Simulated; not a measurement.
# CuCl: vibrational heat capacity

Nantokite (CuCl, space group F4̄3m, No. 216); a = 5.208 Å. The phonons behind the curve were computed with LDA by density-functional perturbation theory on 4 × 4 × 4 wavevectors (a plane-wave cutoff of 420 eV and 8 × 8 × 8 k-points), at the computed lattice constants.

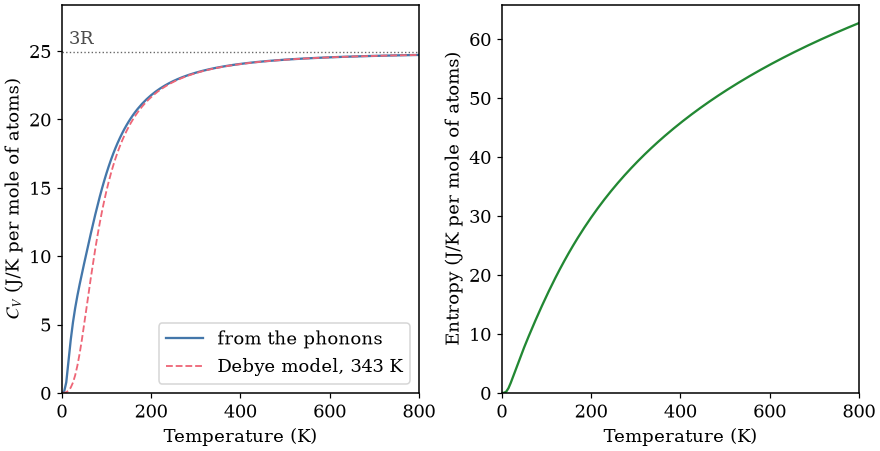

At 300 K the heat capacity is 23.4 J/K per mole of atoms, 94 % of the classical 3R = 24.9. Half of 3R is reached at 71 K and 90 % at 229 K. The highest phonon frequency is 286 cm⁻¹, which corresponds to 412 K: far below that temperature the stiffest modes are hardly excited. The dashed line is a Debye model with 343 K, taken from the second moment of the spectrum. It departs most near 35 K, where it is 5.1 J/K lower than the sum over the computed modes. The vibrational entropy at 300 K is 38.9 J/K per mole of atoms. All of this is harmonic, at constant volume.

Measured cost: 2.2 min on 4 threads of Arm Neoverse N1, shared host (DFPT phonons, LDA, CuCl, 2 atoms, k-mesh 8×8×8, cutoff 420 eV, q-mesh 4×4×4).
